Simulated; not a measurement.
# Charge state −2 of Rb_B in BP (F-43m)

Aim: the structure, spin and electronic states of Rb_B in BP (F-43m) with charge −2. The model is a cell of 54 host atoms with 1 B taken out and 1 Rb put in.

Program: an electronic-structure code. Level of theory: plane-wave PAW DFT, r2SCAN; relaxation and single points of a defect supercell at fixed charge in a uniform background. Results are calculated unless marked as measured.

### Step 1. Set-up

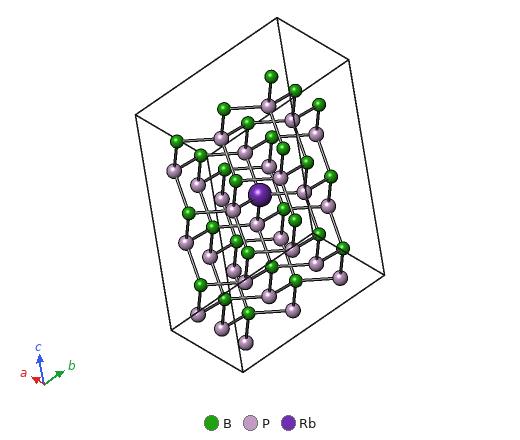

Start, viewed from a free direction; boron green, phosphorus pink, rubidium purple.

The cell holds 54 atoms: 26 B, 27 P and 1 Rb. Its edges and angles: a = 9.623 Å, b = 9.623 Å, c = 9.623 Å, α = 60.0°, β = 60.0°, γ = 60.0°. It derives from BP (space group F-43m). Nearest the centre at fractional (0.667, 0.333, 0.667): Rb47 at 0.00 Å, P22 at 1.96 Å, P40 at 1.96 Å, P24 at 1.96 Å, P28 at 1.96 Å, B41 at 3.21 Å, B35 at 3.21 Å, B29 at 3.21 Å. The cell carries charge −2.

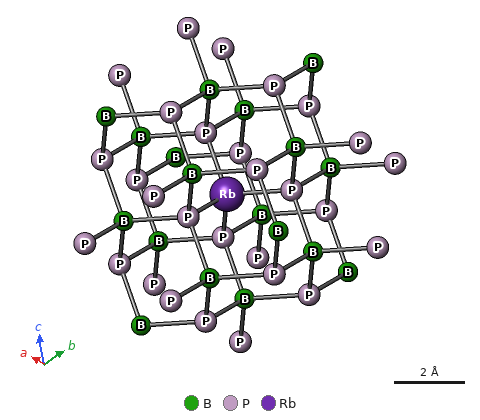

The atoms within 5 Å of the centre.

Coordinates:

```xyz
54
Lattice="0.0000 6.8046 6.8046 6.8046 0.0000 6.8046 6.8046 6.8046 0.0000" Properties=species:S:1:pos:R:3 pbc="T T T"
B     0.0000    0.0000    0.0000
P     3.4023    3.4023    3.4023
B     2.2682    2.2682    0.0000
P     5.6705    5.6705    3.4023
B     4.5364    4.5364    0.0000
P     7.9386    7.9386    3.4023
B     2.2682    0.0000    2.2682
P     5.6705    3.4023    5.6705
B     4.5364    2.2682    2.2682
P     7.9386    5.6705    5.6705
B     6.8046    4.5364    2.2682
P    10.2068    7.9386    5.6705
B     4.5364    0.0000    4.5364
P     7.9386    3.4023    7.9386
B     6.8046    2.2682    4.5364
P    10.2068    5.6705    7.9386
B     9.0727    4.5364    4.5364
P    12.4750    7.9386    7.9386
B     0.0000    2.2682    2.2682
P     3.4023    5.6705    5.6705
B     2.2682    4.5364    2.2682
P     5.6705    7.9386    5.6705
B     4.5364    6.8046    2.2682
P     7.9386   10.2068    5.6705
B     2.2682    2.2682    4.5364
P     5.6705    5.6705    7.9386
B     4.5364    4.5364    4.5364
P     7.9386    7.9386    7.9386
B     6.8046    6.8046    4.5364
P    10.2068   10.2068    7.9386
B     4.5364    2.2682    6.8046
P     7.9386    5.6705   10.2068
B     6.8046    4.5364    6.8046
P    10.2068    7.9386   10.2068
B     9.0727    6.8046    6.8046
P    12.4750   10.2068   10.2068
B     0.0000    4.5364    4.5364
P     3.4023    7.9386    7.9386
B     2.2682    6.8046    4.5364
P     5.6705   10.2068    7.9386
B     4.5364    9.0727    4.5364
P     7.9386   12.4750    7.9386
B     2.2682    4.5364    6.8046
P     5.6705    7.9386   10.2068
B     4.5364    6.8046    6.8046
P     7.9386   10.2068   10.2068
Rb    6.8046    9.0727    6.8046
P    10.2068   12.4750   10.2068
B     4.5364    4.5364    9.0727
P     7.9386    7.9386   12.4750
B     6.8046    6.8046    9.0727
P    10.2068   10.2068   12.4750
B     9.0727    9.0727    9.0727
P    12.4750   12.4750   12.4750
```

Screening for the image-charge correction: ε∞ = 9.31, ε0 = 9.42, computed on the host (DFPT, PBEsol, on the r2SCAN cell), and a cell off the functional's own equilibrium shifts the ionic part.

The cell's shortest repeat is 9.6 Å.

### Step 2. Geometry, r2SCAN

Random displacements of about 0.05 Å break the site symmetry at the start, so that the relaxation can reach a distorted minimum if there is one. Forces are taken on a 2×2×2 shifted mesh. The cell holds 2 electrons more than the neutral one, with a uniform background that keeps it neutral on the whole.

Input file qm2.relax/input.yaml:

```yaml
crystal:
  lattice:
    - [0.0, 2.26818541, 2.26818541]
    - [2.26818541, 0.0, 2.26818541]
    - [2.26818541, 2.26818541, 0.0]
  atoms:
    - { symbol: B, position: [0.0, 0.0, 0.0] }
    - { symbol: P, position: [0.75, 0.75, 0.75] }
  supercell: [3, 3, 3]
  defects: [{ substitution: { at: 46, symbol: Rb } }]
total_charge: -2
basis:
  ecutwfc: 500
  xc_grid: 2
hamiltonian:
  xc: r2scan
  pseudopotentials: { kind: paw, paw: { folder: soft_1 } }
kpoints:
  mp_grid: { grid: [2, 2, 2], shift: [0.5, 0.5, 0.5] }
scf:
  occupations: { method: fixed }
  max_iter: 60
output:
  forces: true
  charged_corrections: { epsilon: 9.31, static_epsilon: 9.42 }
relax:
  f_tol: 0.02
  max_steps: 80
  random_displacement: { amplitude: 0.05, seed: 2127 }
checkpoint:
  write: "../qm2.relax.run"
  compress: false
  write_wavefunctions: true
  write_every: 100000
```

Launch:

```
$ dft run input.yaml --threads 4 --pin off --max-ram 7536MiB --backend cpu --events-out ev --progress --plain --runs-dir out
```

Numbers of over 12 decimals in the logs are rounded to 6 here.

Output:

```text
[... repeated set-up lines and file paths are left out, and long positions are rounded to six places ...]
Engine: dft, aarch64-unknown-linux-gnu
Pseudopotentials: kind: paw
Pseudopotential: B, paw, valence charge 3, recommended cutoff 500 eV (meta_gga), soft_1/B.paw
Pseudopotential: P, paw, valence charge 5, recommended cutoff 500 eV (meta_gga), soft_1/P.paw
Pseudopotential: Rb, paw, valence charge 9, recommended cutoff 500 eV (meta_gga), soft_1/Rb.paw
Functional definition: r2SCAN
  parameter k0 = 0.174
  parameter k1 = 0.065
  parameter a1 = 4.9479
  exchange = r2scan_x(k0 = k0, k1 = k1, a1 = a1)
  correlation = r2scan_c
Crystal: 54 atoms, lattice volume = 630.129 Å³
Basis set: ecut = 500 eV, 16049 PW (Γ), exchange–correlation on 144×144×144 points (8 copies of the dense FFT grid, shifted against one another)
Bands: 166, of which v1, the nominal top of the filled ones, is band 112 counted from 1 (111 counted from 0)
Symmetry: 1 space group operations
k-points: 4 of 8 (time reversal used)
Non-local potential: B, projectors of the file, l = 0: 2, l = 1: 2, l = 2: 1
Non-local potential: P, projectors of the file, l = 0: 2, l = 1: 2, l = 2: 1
Non-local potential: Rb, projectors of the file, l = 0: 3, l = 1: 2, l = 2: 2
PAW form: soft (Blöchl's): semilocal exchange-correlation on the pseudo side does not see the compensation charge
PAW frozen core: B, regenerated for the run's functional (the file was generated under x = pbe(κ = 0.804, μ = 0.219515), c = pbe(β = 0.066725))
PAW frozen core: P, regenerated for the run's functional (the file was generated under x = pbe(κ = 0.804, μ = 0.219515), c = pbe(β = 0.066725))
PAW frozen core: Rb, regenerated for the run's functional (the file was generated under x = pbe(κ = 0.804, μ = 0.219515), c = pbe(β = 0.066725))
PAW one-centre angular grid: B, 302 points (default); XC on 223 of its mesh's 2233 points in the sphere
PAW one-centre angular grid: P, 302 points (default); XC on 160 Gauss nodes
PAW one-centre angular grid: Rb, 302 points (default); XC on 160 Gauss nodes
Initial density: superposition of atomic densities (chi_scale 0.1, normalization cell, long waves kept (reshape's long-wave potential 0.07 eV rms))
Initial wavefunctions: pseudopotential atomic-orbital guess
Functional: x = r2scan, c = r2scan; τ floored in thin density (d = 2e-4 eV/Å³)
SCF iter   1: F=—  HF=-27836.066581 eV  |F-HF|=—  |Δ(HF+E_count)|=         —  Δρ=8.54e-2  dr2=7.07e1  dr2_τ=5.97e0  ethr=3.10e-3  ⟨swp⟩=6.0  Hψ=2688  notcnv=0  defer=208
preconditioner: auto → Resta (q_TF=auto, 2.296 Å⁻¹)  ε∞=4.5  [insulator: Δε(μ)=0.437 eV  Ē_g=11.762 eV  n_scr=136 (ndim 8)  ℏωp=22.0 eV  f_vac=0.000  ε∞_Penn≈4.5]
SCF iter   2: F=—  HF=-27823.446424 eV  |F-HF|=—  |Δ(HF+E_count)|=    1.26e1  Δρ=4.21e-2  dr2=1.14e1  dr2_τ=3.46e-1  ethr=3.10e-3  ⟨swp⟩=4.0  Hψ=1234  notcnv=0  defer=205
SCF iter   3: F=—  HF=-27822.466337 eV  |F-HF|=—  |Δ(HF+E_count)|=   9.80e-1  Δρ=1.14e-2  dr2=8.71e-1  dr2_τ=4.98e-2  ethr=3.10e-3  ⟨swp⟩=3.0  Hψ=1164  notcnv=0  defer=203
SCF iter   4: F=—  HF=-27822.474879 eV  |F-HF|=—  |Δ(HF+E_count)|=   8.54e-3  Δρ=2.46e-3  dr2=7.75e-2  dr2_τ=7.29e-3  ethr=3.89e-4  ⟨swp⟩=4.0  Hψ=953  notcnv=0  defer=208
SCF iter   5: F=—  HF=-27822.477802 eV  |F-HF|=—  |Δ(HF+E_count)|=   2.92e-3  Δρ=8.59e-4  dr2=1.16e-2  dr2_τ=3.45e-4  ethr=3.46e-5  ⟨swp⟩=4.0  Hψ=960  notcnv=0  defer=208
SCF iter   6: F=—  HF=-27822.477665 eV  |F-HF|=—  |Δ(HF+E_count)|=   1.37e-4  Δρ=2.47e-4  dr2=4.59e-4  dr2_τ=3.13e-5  ethr=5.20e-6  ⟨swp⟩=3.8  Hψ=946  notcnv=0  defer=208
SCF iter   7: F=—  HF=-27822.477533 eV  |F-HF|=—  |Δ(HF+E_count)|=   1.32e-4  Δρ=8.10e-5  dr2=8.64e-5  dr2_τ=1.92e-6  ethr=2.05e-7  ⟨swp⟩=2.2  Hψ=924  notcnv=0  defer=208
SCF iter   8: F=-27822.477526 eV  HF=-27822.477531 eV  |F-HF|=5.16e-6  |Δ(HF+E_count)|=   1.95e-6  Δρ=1.91e-5  dr2=6.53e-6  dr2_τ=1.72e-7  ethr=4.46e-9  ⟨swp⟩=4.8  Hψ=2462  notcnv=0
SCF 1 converged in 8 iterations: F = -27822.477526 eV  dr2 = 6.53e-6
  greatest PAW one-centre occupation: 0.978 electrons in one spin orbital (limit 2), on the Rb atom at site 46 (counted from 0), in its partial waves of l = 0
relax step   1: F+E_penalty+E_count = -27822.47752563 eV  Δ(F+E_penalty+E_count) = +0.000e0 eV  max|allowed force component| = 9.370e0 eV/Å  Δτ_max = 0.0000 Å  (8 SCF iters, dr2 threshold 1.00e-5 eV, accepted)
[... the SCF cycles and remarks between the steps are left out from here to the last step ...]
relax step   2: F+E_penalty+E_count = -27831.45655146 eV  Δ(F+E_penalty+E_count) = -8.979e0 eV  max|allowed force component| = 5.747e0 eV/Å  Δτ_max = 0.1949 Å  (6 SCF iters, dr2 threshold 1.00e-4 eV, accepted)
relax step   3: F+E_penalty+E_count = -27836.49216839 eV  Δ(F+E_penalty+E_count) = -5.036e0 eV  max|allowed force component| = 3.365e0 eV/Å  Δτ_max = 0.1949 Å  (6 SCF iters, dr2 threshold 1.00e-4 eV, accepted)
relax step   4: F+E_penalty+E_count = -27838.96533267 eV  Δ(F+E_penalty+E_count) = -2.473e0 eV  max|allowed force component| = 1.905e0 eV/Å  Δτ_max = 0.1949 Å  (6 SCF iters, dr2 threshold 1.00e-4 eV, accepted)
relax step   5: F+E_penalty+E_count = -27840.01962898 eV  Δ(F+E_penalty+E_count) = -1.054e0 eV  max|allowed force component| = 7.085e-1 eV/Å  Δτ_max = 0.1949 Å  (5 SCF iters, dr2 threshold 1.00e-4 eV, accepted)
relax step   6: F+E_penalty+E_count = -27840.30947134 eV  Δ(F+E_penalty+E_count) = -2.898e-1 eV  max|allowed force component| = 3.581e-1 eV/Å  Δτ_max = 0.2000 Å  (6 SCF iters, dr2 threshold 6.94e-5 eV, accepted)
relax step   7: F+E_penalty+E_count = -27840.39618566 eV  Δ(F+E_penalty+E_count) = -8.671e-2 eV  max|allowed force component| = 2.628e-1 eV/Å  Δτ_max = 0.1187 Å  (5 SCF iters, dr2 threshold 1.77e-5 eV, accepted)
relax step   8: F+E_penalty+E_count = -27840.44086000 eV  Δ(F+E_penalty+E_count) = -4.467e-2 eV  max|allowed force component| = 1.790e-1 eV/Å  Δτ_max = 0.1953 Å  (5 SCF iters, dr2 threshold 1.76e-5 eV, accepted)
relax step   9: F+E_penalty+E_count = -27840.45859577 eV  Δ(F+E_penalty+E_count) = -1.774e-2 eV  max|allowed force component| = 6.163e-2 eV/Å  Δτ_max = 0.0298 Å  (4 SCF iters, dr2 threshold 1.49e-5 eV, accepted)
relax step  10: F+E_penalty+E_count = -27840.45897430 eV  Δ(F+E_penalty+E_count) = -3.785e-4 eV  max|allowed force component| = 4.141e-2 eV/Å  Δτ_max = 0.0132 Å  (4 SCF iters, dr2 threshold 4.50e-7 eV, accepted)
SCF iter   1: F=—  HF=-27840.459203 eV  |F-HF|=—  |Δ(HF+E_count)|=         —  Δρ=2.27e-4  dr2=4.73e-4  dr2_τ=8.33e-4  ethr=2.13e-6  ⟨swp⟩=5.0  Hψ=1350  notcnv=0  defer=208
SCF iter   2: F=—  HF=-27840.459619 eV  |F-HF|=—  |Δ(HF+E_count)|=   4.16e-4  Δρ=1.27e-4  dr2=8.89e-5  dr2_τ=1.58e-6  ethr=2.11e-7  ⟨swp⟩=2.0  Hψ=1144  notcnv=0  defer=208
SCF iter   3: F=—  HF=-27840.459388 eV  |F-HF|=—  |Δ(HF+E_count)|=   2.31e-4  Δρ=2.53e-5  dr2=2.63e-6  dr2_τ=1.39e-7  ethr=3.97e-8  ⟨swp⟩=2.0  Hψ=839  notcnv=0  defer=205
SCF iter   4: F=—  HF=-27840.459389 eV  |F-HF|=—  |Δ(HF+E_count)|=   1.17e-6  Δρ=4.41e-6  dr2=1.18e-7  dr2_τ=6.45e-9  ethr=1.17e-9  ⟨swp⟩=2.0  Hψ=924  notcnv=0  defer=205
SCF iter   5: F=-27840.459389 eV  HF=-27840.459389 eV  |F-HF|=1.19e-9  |Δ(HF+E_count)|=   4.81e-8  Δρ=1.16e-6  dr2=1.04e-8  dr2_τ=5.79e-10  ethr=4.46e-11  ⟨swp⟩=5.0  Hψ=2026  notcnv=0
SCF 11 converged in 5 iterations: F = -27840.459389 eV  dr2 = 1.04e-8
relax step  11: F+E_penalty+E_count = -27840.45938944 eV  Δ(F+E_penalty+E_count) = -4.151e-4 eV  max|allowed force component| = 1.117e-2 eV/Å  Δτ_max = 0.0076 Å  (5 SCF iters, accepted)
NSCF: frozen V_eff on 4 k-points
the band table was solved once a step of the walk had ended and its energy, with any forces and stress, was formed, with the checks that follow a solve (3963 applications of the Hamiltonian). They found nothing against the state; [...]
iter 1 solved again at ethr=4.66e-12 eV; its pass at ethr=3.10e-3 eV (dr2=1.04e-8 eV) is discarded
SCF iter   1: F=—  HF=-27840.459389 eV  |F-HF|=—  |Δ(HF+E_count)|=         —  Δρ=1.16e-6  dr2=1.04e-8  dr2_τ=5.80e-10  ethr=4.66e-12  ⟨swp⟩=1.0  Hψ=1844  notcnv=0
SCF iter   2: F=-27840.459389 eV  HF=-27840.459389 eV  |F-HF|=9.31e-10  |Δ(HF+E_count)|=   1.14e-9  Δρ=6.55e-7  dr2=2.52e-9  dr2_τ=6.26e-11  ethr=4.66e-12  ⟨swp⟩=3.5  Hψ=1463  notcnv=0
SCF 12 converged in 2 iterations: F = -27840.459389 eV  dr2 = 2.52e-9
NSCF: frozen V_eff on 4 k-points
the band table was solved once a step of the walk had ended and its energy, with any forces and stress, was formed, with the checks that follow a solve (2431 applications of the Hamiltonian). They found nothing against the state; [...]
SCF converged after 2 iterations
Free energy (F): -27840.459389 eV
Harris-Foulkes:  -27840.459389 eV  (|F-HF|=9.31e-10)
Internal energy: -27840.459389 eV  (E = F + TS)
E sigma→0 (E₀):  -27840.459389 eV
Fermi energy:    10.587512 eV
--- Per-component energies (eV) ---
  E_band       = 555.756367
  E_kinetic    = 3470.927539
  E_local      = -2013.022060  (includes V_loc(G=0)·N_el)
  E_nonlocal   = 1240.064279
  E_hartree    = 564.796379
  E_xc         = -2862.830431
  E_vxc        = -3095.189951  (∫ρ·V_xc dr)
  E_paw        = -19995.022381  (= ΣΔE_a)
  E_vpaw       = -318.476561  (= ΣTr[D̂ρ^β])
  E_aug_tail   = -0.000002  (compensation charges beyond the density's cutoff)
  E_vtau       = 141.860392  (kinetic-family band-sum trace: ∫τ·v_τ [+ j·A + Jᵃ·Aᵃ] dr)
  E_ewald      = -8242.293545
  E_core_change = -3.079166  (= ΣΔE_core)
  E_smearing   = -0.000000  (= −TS)
  E_closure    = 0.000000  (closes the sum)
  E_deformation_potential = -33.594531  (in the stress; not in F)
  Σ components = -27840.459389   (vs F -27840.459389, Δ=0.00e0)
--- Forces (eV/Å), atoms counted from 1 ---
  atom   1  B     -0.00078440    -0.00143389     0.00083955
  atom   2  P     -0.00470722     0.00208144    -0.00534708
  [... 19 atoms left out ...]
  atom  22  P     -0.00170497    -0.00018636    -0.00023724
  [... 1 atom left out ...]
  atom  24  P      0.00144351     0.00164617    -0.00006702
  atom  25  B      0.00295513    -0.00109665     0.00031279
  [... 2 atoms left out ...]
  atom  28  P      0.01070022    -0.00834458     0.00957755
  atom  29  B     -0.00030755    -0.00294342     0.00017427
  [... 5 atoms left out ...]
  atom  35  B      0.00144267    -0.00179250     0.00223269
  [... 4 atoms left out ...]
  atom  40  P      0.00132459    -0.00131680    -0.00175233
  atom  41  B      0.00435971     0.00478788     0.00451467
  [... 3 atoms left out ...]
  atom  45  B      0.00329209     0.00031591    -0.00010282
  [... 1 atom left out ...]
  atom  47  Rb    -0.00904347     0.01117089    -0.00752082
  [... 7 atoms left out ...]
  max |Σ_I F_I| component: 1.41e-3 eV/Å
--- Charged-cell corrections in eV (Makov–Payne, q = -2.000 e, ε = 9.420) ---
  F (periodic)     = -27840.459389  (uncorrected; the corrections below are reported, never added to it)
  E_corr1          = +1.029977  (monopole, q²α_M/2εL)
  F Makov-Payne    = -27839.429413  (F + E_corr1; no measured alignment; for a localised charge, not one spread in a band: unchecked)
  no potential alignment in this run, which stands beside a crystal: run the host's input off dft write-host-input, and read the two finished runs by dft place-levels (neither reads a slab, a wire or a sheet, whose cell leaves a vacuum)
--- Band table (eV) ---
  k-point 0: bands = ["-17.5430", "-6.8253", "-5.8753", "-5.3911", [... 158 left out ...] "16.5714", "16.5767", "16.6568", "16.8181"]
  k-point 1: bands = ["-17.5430", "-6.5435", "-6.1703", "-5.8134", [... 158 left out ...] "15.9444", "15.9810", "16.0391", "16.1033"]
  [... further k-points left out ...]
--- Relaxed structure (11 steps of the walk, 11 accepted, 0 SCFs on fresh bases) ---
  F+E_penalty+E_count = -27840.45938944 eV   max|allowed force component| = 1.117e-2 eV/Å
  atoms:
    - { symbol: B, position: [-0.001305, 0.004103, -0.001171] }
    - { symbol: P, position: [0.246491, 0.257043, 0.246582] }
    [... 19 atoms left out ...]
    - { symbol: P, position: [0.544964, 0.220475, 0.545089] }
    [... 1 atom left out ...]
    - { symbol: P, position: [0.545713, 0.221251, 1.021024] }
    - { symbol: B, position: [0.326169, 0.340318, -0.001145] }
    [... 2 atoms left out ...]
    - { symbol: P, position: [0.576448, 0.603944, 0.576596] }
    - { symbol: B, position: [0.326364, 0.339976, 0.667850] }
    [... 5 atoms left out ...]
    - { symbol: B, position: [0.333361, 0.671971, 0.663948] }
    [... 4 atoms left out ...]
    - { symbol: P, position: [1.021003, 0.221218, 0.545810] }
    - { symbol: B, position: [0.665600, -0.005312, 0.665708] }
    [... 3 atoms left out ...]
    - { symbol: B, position: [0.667736, 0.339976, 0.326466] }
    [... 1 atom left out ...]
    - { symbol: Rb, position: [0.690695, 0.258525, 0.690748] }
    [... 7 atoms left out ...]
```

Run time: 4.2 min. Hardware: 4 threads of Arm Neoverse V1, shared host; peak memory 3.1 GiB.

Step by step:

```
step  energy less that of the first step (eV)  largest force component (eV/Å)
   1                                   0.0000                          9.3697
   2                                  -8.9790                          5.7471
   3                                 -14.0146                          3.3647
   4                                 -16.4878                          1.9053
   5                                 -17.5421                          0.7085
   6                                 -17.8319                          0.3581
   7                                 -17.9187                          0.2628
   8                                 -17.9633                          0.1790
   9                                 -17.9811                          0.0616
  10                                 -17.9814                          0.0414
  11                                 -17.9819                          0.0112
```

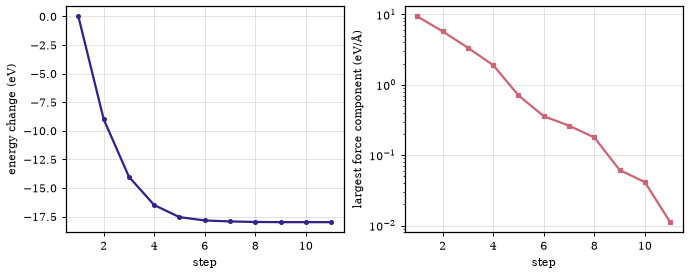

Energy and largest force along the relaxation.

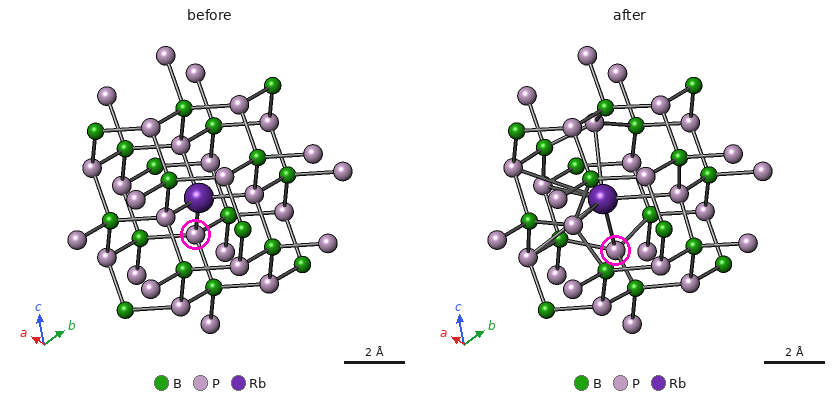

Before and after: the atoms that start within 5 Å of the centre. P22, which moves most, is ringed if it is among them.

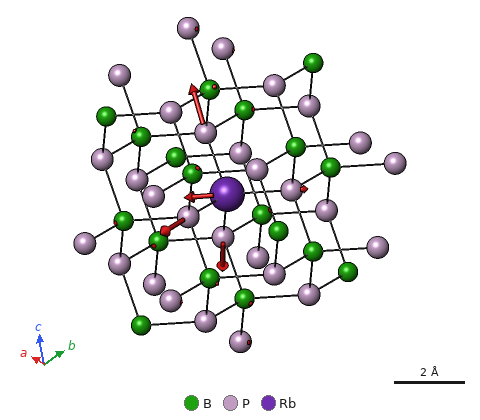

Displacements in the relaxation from the typed sites near the centre, exaggerated, the mean shift taken out; the longest in the cell stands for 0.84 Å.

The atoms that moved most (Å, from the sites as typed, ahead of the random displacement, the mean shift of all atoms taken out):

```
atom      dx      dy      dz  length
 P22  -0.464  -0.517  -0.464   0.835
 P40  -0.454   0.459   0.512   0.824
 P24   0.512   0.459  -0.454   0.823
Rb47  -0.348   0.332  -0.348   0.593
 P28   0.091  -0.088   0.091   0.157
 B11   0.057   0.006   0.039   0.070
 B43   0.039   0.006   0.057   0.069
 B41  -0.046  -0.009  -0.046   0.065
```

The largest force component ends at 0.0112 eV/Å, within the tolerance of 0.02 eV/Å. The energy fell by 17.98 eV, counted from the randomly displaced start.

Neighbours of Rb47 at the end:

```
atom  distance (Å)
 P22         2.657
 P24         2.665
 P40         2.665
 P28         2.714
 B41         2.801
  B5         2.810
 B37         2.811
 P52         3.237
 P36         3.238
 P54         3.248
 B45         3.287
 B29         3.287
```

(Part 1 of 2 ends here.)

[Logs are printed without paths, hosts, clocks, repeated set-up lines and the standing remarks that a program may print on its own settings, such as how far it seeks lower states.]

[Hosts, paths, dates, database ids (printed as entryN), source tags and the programs' standing remarks are cut or masked in the printed files.]

[A defect's name tells the site on which it was built; relaxed atoms can leave that site.]

[For some hosts the program warned that the k-mesh of the response run may be too coarse for force constants and the static dielectric constant; such warnings are not shown here.]
